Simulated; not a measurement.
**C2H3NO: a spread of methods and bases**

Aim: run C2H3NO under a spread of inputs, and see what each costs and gives.

The runs use an electronic-structure code, Gaussian basis; the settings change from run to run.

## (1) The molecule

The geometry comes from an earlier relaxation with PBE0-D4 in a triple-zeta def2 set; it is a stationary point, not always the lowest conformer.

SMILES `OC1=NC1`, 7 atoms, charge 0, spin multiplicity 1.

Atoms are counted from 1 here; the program's logs count them from 0.

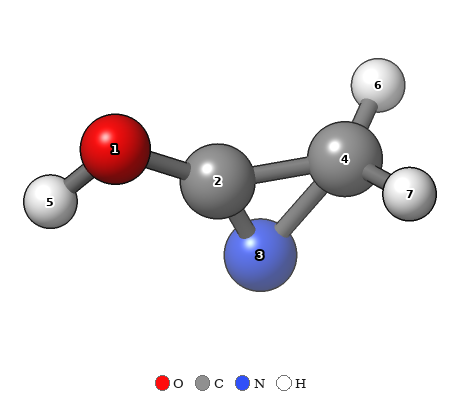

The structure; oxygen red, carbon grey, nitrogen blue, hydrogen white; atoms are numbered from 1 in the order of the file.

Geometry (Å):

```csv
atom,x (Å),y (Å),z (Å)
O1,-1.2710,-0.3285,-1.0241
C2,-0.1630,-0.1654,-0.3364
N3,1.0532,-0.4343,-0.3483
C4,0.4386,0.3849,0.8275
H5,-1.0660,-0.8383,-1.8213
H6,0.7032,1.4386,0.8717
H7,0.3663,-0.1250,1.7851
```

## (2) CAM-B3LYP/cc-pVTZ-DK

Options: unrestricted orbitals, atoms shaken by 0.03 Å, D3(BJ) dispersion.

in.yaml reads:

```yaml
crystal:
  periodic: [false, false, false]
  atoms:
    - {symbol: O, position_ang: [-1.312235, -0.310476, -1.025853]}
    - {symbol: C, position_ang: [-0.199173, -0.203550, -0.340525]}
    - {symbol: N, position_ang: [1.043476, -0.425713, -0.337316]}
    - {symbol: C, position_ang: [0.415605, 0.421425, 0.860319]}
    - {symbol: H, position_ang: [-1.012278, -0.809875, -1.821700]}
    - {symbol: H, position_ang: [0.707238, 1.440140, 0.866965]}
    - {symbol: H, position_ang: [0.392820, -0.121603, 1.765960]}
basis:
  gaussian: {orbitals: cc-pVTZ-DK}
magnetization: {spin_polarized: true, initial_magnetization: 0}
hamiltonian: {xc: {name: CAM-B3LYP}, dispersion: d3bj}
```

On the command line:

```
dft run in.yaml --threads 2 --pin off --events-out ev --progress --plain --max-ram 4352MiB
```

The log of the run:

```text
Functional definition: CAM-B3LYP
  name "CAM-B3LYP"
  cite "Yanai, Tew & Handy, Chem. Phys. Lett. 393, 51 (2004) doi:10.1016/j.cplett.2004.06.011"
  cite "Iikura, Tsuneda, Yanai & Hirao, J. Chem. Phys. 115, 3540 (2001) doi:10.1063/1.1383587"
  cite "Becke, Phys. Rev. A 38, 3098 (1988) doi:10.1103/PhysRevA.38.3098"
  cite "Lee, Yang & Parr, Phys. Rev. B 37, 785 (1988) doi:10.1103/PhysRevB.37.785"
  cite "Vosko, Wilk & Nusair, Can. J. Phys. 58, 1200 (1980) doi:10.1139/p80-159"
  parameter alpha = 0.19
  parameter beta = 0.46
  parameter omega = 0.33/bohr
  parameter ac = 0.81
  # Exact exchange under (alpha + beta erf(omega r))/r, Becke's under what is left of 1/r.
  exchange = (1 - alpha - beta)*b88_x + beta*b88_x_sr(omega) + alpha*exact_x + beta*exact_x_lr(omega)
  correlation = (1 - ac)*vwn5_c + ac*lyp_c
855 factors; their error is unknown
204 factors; integrals over basis functions are off by at most 9.9e-6 eV
mean field evaluation 1: about -5655.6340 eV, gradient 3.5e1 eV
mean field evaluation 2: about -5654.8876 eV, gradient 3.8e1 eV
mean field evaluation 4: about -5660.1197 eV, gradient 2.2e0 eV
mean field evaluation 8: about -5660.1390 eV, gradient 4.8e-2 eV
mean field evaluation 16: about -5660.1283 eV, gradient 3.2e-5 eV
mean field -5660.12834641 eV, -208.0058801577 hartree, gradient 3.2e-5 eV, S^2 0.000000; 0 other end points of the search recorded, 0 dependent functions left out
reference -5660.12844141 eV, -208.0058836488 hartree; 15, 15 occupied and 147, 147 virtual orbitals, 855 factors
Total energy: -5660.19857026 eV, -208.0084608368 hartree
Relativity: scalar
```

It took 3.3 s on 2 threads of Arm Neoverse V1, shared host; peak memory 0.37 GiB.

⟨S²⟩ 0.000.

## (3) B2PLYP/def2-SVP

in.yaml reads:

```yaml
crystal:
  periodic: [false, false, false]
  atoms:
    - {symbol: O, position_ang: [-1.270985, -0.328467, -1.024060]}
    - {symbol: C, position_ang: [-0.163009, -0.165402, -0.336405]}
    - {symbol: N, position_ang: [1.053153, -0.434346, -0.348346]}
    - {symbol: C, position_ang: [0.438598, 0.384930, 0.827502]}
    - {symbol: H, position_ang: [-1.065972, -0.838348, -1.821271]}
    - {symbol: H, position_ang: [0.703181, 1.438624, 0.871684]}
    - {symbol: H, position_ang: [0.366335, -0.124990, 1.785096]}
basis:
  gaussian: {orbitals: def2-SVP}
hamiltonian: {xc: {name: B2PLYP}}
output: {forces: true}
```

Launched as before.

The log of the run:

```text
Functional definition: B2PLYP
  name "B2PLYP"
  cite "Grimme, J. Chem. Phys. 124, 034108 (2006) doi:10.1063/1.2148954"
  cite "Becke, Phys. Rev. A 38, 3098 (1988) doi:10.1103/PhysRevA.38.3098"
  cite "Lee, Yang & Parr, Phys. Rev. B 37, 785 (1988) doi:10.1103/PhysRevB.37.785"
  parameter a = 0.53
  parameter c = 0.27
  exchange = (1 - a)*b88_x + a*exact_x
  correlation = (1 - c)*lyp_c + c*(mp2_os + mp2_ss)
717 factors; integrals over basis functions are off by at most 1.5e-3 eV
mean field evaluation 1: about -5639.2476 eV, gradient 3.8e1 eV
mean field evaluation 2: about -5639.2483 eV, gradient 3.8e1 eV
mean field evaluation 4: about -5642.1936 eV, gradient 7.3e0 eV
mean field evaluation 8: about -5642.3026 eV, gradient 1.3e-1 eV
mean field evaluation 16: about -5642.3027 eV, gradient 1.7e-5 eV
mean field -5642.30266766 eV, -207.3507985464 hartree, gradient 3.5e-6 eV, S^2 0.000000; 0 other end points of the search recorded, 0 dependent functions left out
4 core orbitals not correlated: weight in the atoms' cores, before any rotation towards them, 1.000 or more for the frozen orbitals, at most 0.000 for the correlated occupied ones
reference -5642.30278467 eV, -207.3508028463 hartree; 11, 11 occupied and 56, 56 virtual orbitals, 717 factors
second order -20.44622468 eV of doubles, -0.00000000 eV of singles
the calculation of the forces begins
Total energy: -5647.82326533 eV, -207.5536767688 hartree
Atom 0 at    -1.270985    -0.328467    -1.024060 Å, force    -0.366000     0.033918    -0.076956 eV/Å
Atom 1 at    -0.163009    -0.165402    -0.336405 Å, force    -0.551493     0.082187    -0.062719 eV/Å
Atom 2 at     1.053153    -0.434346    -0.348346 Å, force     0.818574    -0.297281    -0.206951 eV/Å
Atom 3 at     0.438598     0.384930     0.827502 Å, force    -0.029424     0.081793     0.129167 eV/Å
Atom 4 at    -1.065972    -0.838348    -1.821271 Å, force     0.049823    -0.084242    -0.125839 eV/Å
Atom 5 at     0.703181     1.438624     0.871684 Å, force     0.083977     0.299651     0.050218 eV/Å
Atom 6 at     0.366335    -0.124990     1.785096 Å, force    -0.005457    -0.116026     0.293080 eV/Å
Dipole moment:    -0.314592    -0.010008    -0.133126 e Å
```

It took 2.5 s on 2 threads of Arm Neoverse V1, shared host.

Largest force 0.895 eV/Å, dipole 1.64 D.

## (4) RPBE/aug-pcseg-2

Set apart from the defaults: coordinates scaled by 0.96, density fitting with cc-pVTZ-jkfit, relativity set to none.

in.yaml reads:

```yaml
crystal:
  periodic: [false, false, false]
  atoms:
    - {symbol: O, position_ang: [-1.220146, -0.315328, -0.983097]}
    - {symbol: C, position_ang: [-0.156489, -0.158786, -0.322949]}
    - {symbol: N, position_ang: [1.011027, -0.416973, -0.334413]}
    - {symbol: C, position_ang: [0.421054, 0.369533, 0.794402]}
    - {symbol: H, position_ang: [-1.023333, -0.804814, -1.748420]}
    - {symbol: H, position_ang: [0.675054, 1.381079, 0.836817]}
    - {symbol: H, position_ang: [0.351681, -0.119990, 1.713692]}
basis:
  gaussian: {orbitals: aug-pcseg-2, fitting: {mean_field: cc-pVTZ-jkfit}}
hamiltonian: {xc: {name: RPBE}, pseudopotentials: {relativity: none}}
```

Same command.

The log of the run:

```text
Functional definition: RPBE
  name "RPBE"
  cite "Hammer, Hansen & Nørskov, Phys. Rev. B 59, 7413 (1999) doi:10.1103/PhysRevB.59.7413"
  cite "Perdew, Burke & Ernzerhof, Phys. Rev. Lett. 77, 3865 (1996) doi:10.1103/PhysRevLett.77.3865"
  parameter kappa = 0.804
  parameter beta = 0.06672455060314922
  exchange = rpbe_x(kappa = kappa, mu = beta*pi^2/3)
  correlation = pbe_c(beta = beta)
406 factors; integrals over basis functions are off by at most 7.8e-1 eV
mean field evaluation 1: about -5649.2840 eV, gradient 7.1e1 eV
mean field evaluation 2: about -5623.0014 eV, gradient 1.2e2 eV
mean field evaluation 4: about -5659.0469 eV, gradient 1.8e1 eV
mean field evaluation 8: about -5659.6481 eV, gradient 6.1e-2 eV
mean field evaluation 16: about -5659.6476 eV, gradient 3.6e-5 eV
mean field -5659.64762942 eV, -207.9882141341 hartree, gradient 3.6e-5 eV, S^2 0.000000; 0 other end points of the search recorded, 0 dependent functions left out
reference -5659.64768945 eV, -207.9882163404 hartree; 15, 15 occupied and 238, 238 virtual orbitals, 406 factors
Total energy: -5659.64768945 eV, -207.9882163404 hartree
```

It took 2.9 s on 2 threads of Arm Neoverse V1, shared host; peak memory 0.27 GiB.

## (5) PBE-QIDH/aug-pcseg-2

This run has a point charge of 1.00 e beside it.

in.yaml reads:

```yaml
crystal:
  periodic: [false, false, false]
  atoms:
    - {symbol: O, position_ang: [-1.270985, -0.328467, -1.024060]}
    - {symbol: C, position_ang: [-0.163009, -0.165402, -0.336405]}
    - {symbol: N, position_ang: [1.053153, -0.434346, -0.348346]}
    - {symbol: C, position_ang: [0.438598, 0.384930, 0.827502]}
    - {symbol: H, position_ang: [-1.065972, -0.838348, -1.821271]}
    - {symbol: H, position_ang: [0.703181, 1.438624, 0.871684]}
    - {symbol: H, position_ang: [0.366335, -0.124990, 1.785096]}
basis:
  gaussian: {orbitals: aug-pcseg-2, point_charges: [{charge: 1.00, position_ang: [4.086, 0.837, 0.114]}]}
hamiltonian: {xc: {name: PBE-QIDH}}
```

Same command.

The log of the run:

```text
Functional definition: PBE-QIDH
  name "PBE-QIDH"
  cite "Brémond, Sancho-García, Pérez-Jiménez & Adamo, J. Chem. Phys. 141, 031101 (2014) doi:10.1063/1.4890314"
  cite "Perdew, Burke & Ernzerhof, Phys. Rev. Lett. 77, 3865 (1996) doi:10.1103/PhysRevLett.77.3865"
  parameter a = 3^(-1/3)
  parameter c = 1/3
  exchange = (1 - a)*pbe_x + a*exact_x
  correlation = (1 - c)*pbe_c + c*(mp2_os + mp2_ss)
1570 factors; integrals over basis functions are off by at most 8.2e-4 eV
mean field evaluation 1: about -5641.5354 eV, gradient 4.3e1 eV
mean field evaluation 2: about -5641.5360 eV, gradient 4.3e1 eV
mean field evaluation 4: about -5645.2521 eV, gradient 7.0e0 eV
mean field evaluation 8: about -5645.3555 eV, gradient 4.2e-1 eV
mean field evaluation 16: about -5645.3560 eV, gradient 2.9e-4 eV
mean field -5645.35604940 eV, -207.4630082555 hartree, gradient 5.4e-6 eV, S^2 0.000000; 0 other end points of the search recorded, 0 dependent functions left out
4 core orbitals not correlated: weight in the atoms' cores, before any rotation towards them, 1.000 or more for the frozen orbitals, at most 0.000 for the correlated occupied ones
reference -5645.35606636 eV, -207.4630088789 hartree; 11, 11 occupied and 238, 238 virtual orbitals, 1570 factors
second order -23.01145787 eV of doubles, -0.00000000 eV of singles
Total energy: -5653.02655232 eV, -207.7448940386 hartree
```

It took 9 s on 2 threads of Arm Neoverse V1, shared host; peak memory 0.76 GiB.

## (6) HSE06/aug-cc-pVTZ

Edit in.yaml of step 5 so:

```diff
@@ -11,3 +11,4 @@
 basis:
-  gaussian: {orbitals: aug-pcseg-2, point_charges: [{charge: 1.00, position_ang: [4.086, 0.837, 0.114]}]}
-hamiltonian: {xc: {name: PBE-QIDH}}
+  gaussian: {orbitals: aug-cc-pVTZ}
+hamiltonian: {xc: {name: HSE06}}
+output: {forces: true}
```

Same command.

The log of the run:

```text
Functional definition: HSE06
  name "HSE06"
  cite "Heyd, Scuseria & Ernzerhof, J. Chem. Phys. 118, 8207 (2003) doi:10.1063/1.1564060"
  cite "Krukau, Vydrov, Izmaylov & Scuseria, J. Chem. Phys. 125, 224106 (2006) doi:10.1063/1.2404663"
  cite "Heyd & Scuseria, J. Chem. Phys. 120, 7274 (2004) doi:10.1063/1.1668634"
  cite "Ernzerhof & Perdew, J. Chem. Phys. 109, 3313 (1998) doi:10.1063/1.476928"
  cite "Perdew, Burke & Ernzerhof, Phys. Rev. Lett. 77, 3865 (1996) doi:10.1103/PhysRevLett.77.3865"
  parent pbe
  parameter a = 0.25
  parameter omega = 0.11/bohr
  # The whole range is PBE's own exchange, as in plane waves. The composition of these papers is wPBEh.
  exchange = pbe_x - a*pbe_x_sr(omega) + a*exact_x_sr(omega)
  correlation = pbe_c
1010 factors; their error is unknown
106 factors; integrals over basis functions are off by at most 1.4e-6 eV
mean field evaluation 1: about -5646.5907 eV, gradient 5.7e1 eV
mean field evaluation 2: about -5641.3862 eV, gradient 7.3e1 eV
mean field evaluation 4: about -5653.1663 eV, gradient 5.6e0 eV
mean field evaluation 8: about -5653.2037 eV, gradient 3.3e-1 eV
mean field evaluation 16: about -5653.2039 eV, gradient 1.5e-5 eV
mean field -5653.20385952 eV, -207.7514099582 hartree, gradient 1.5e-5 eV, S^2 0.000000; 0 other end points of the search recorded, 0 dependent functions left out
the calculation of the forces begins
reference -5653.20391252 eV, -207.7514119058 hartree; 15, 15 occupied and 238, 238 virtual orbitals, 1010 factors
Total energy: -5653.20391252 eV, -207.7514119058 hartree
Atom 0 at    -1.270985    -0.328467    -1.024060 Å, force    -0.033465    -0.042657    -0.085426 eV/Å
Atom 1 at    -0.163009    -0.165402    -0.336405 Å, force    -0.018718     0.006463     0.004126 eV/Å
Atom 2 at     1.053153    -0.434346    -0.348346 Å, force     0.069395    -0.026933    -0.020420 eV/Å
Atom 3 at     0.438598     0.384930     0.827502 Å, force     0.010235     0.042513     0.076552 eV/Å
Atom 4 at    -1.065972    -0.838348    -1.821271 Å, force    -0.021903     0.032453     0.047470 eV/Å
Atom 5 at     0.703181     1.438624     0.871684 Å, force    -0.006527    -0.023090    -0.001139 eV/Å
Atom 6 at     0.366335    -0.124990     1.785096 Å, force     0.000983     0.011251    -0.021162 eV/Å
Dipole moment:    -0.313643     0.012468    -0.094302 e Å
```

It took 5.5 s on 2 threads of Arm Neoverse V1, shared host; peak memory 0.62 GiB.

Largest force 0.101 eV/Å, dipole 1.57 D.

(Continued in part 2 of 2.)
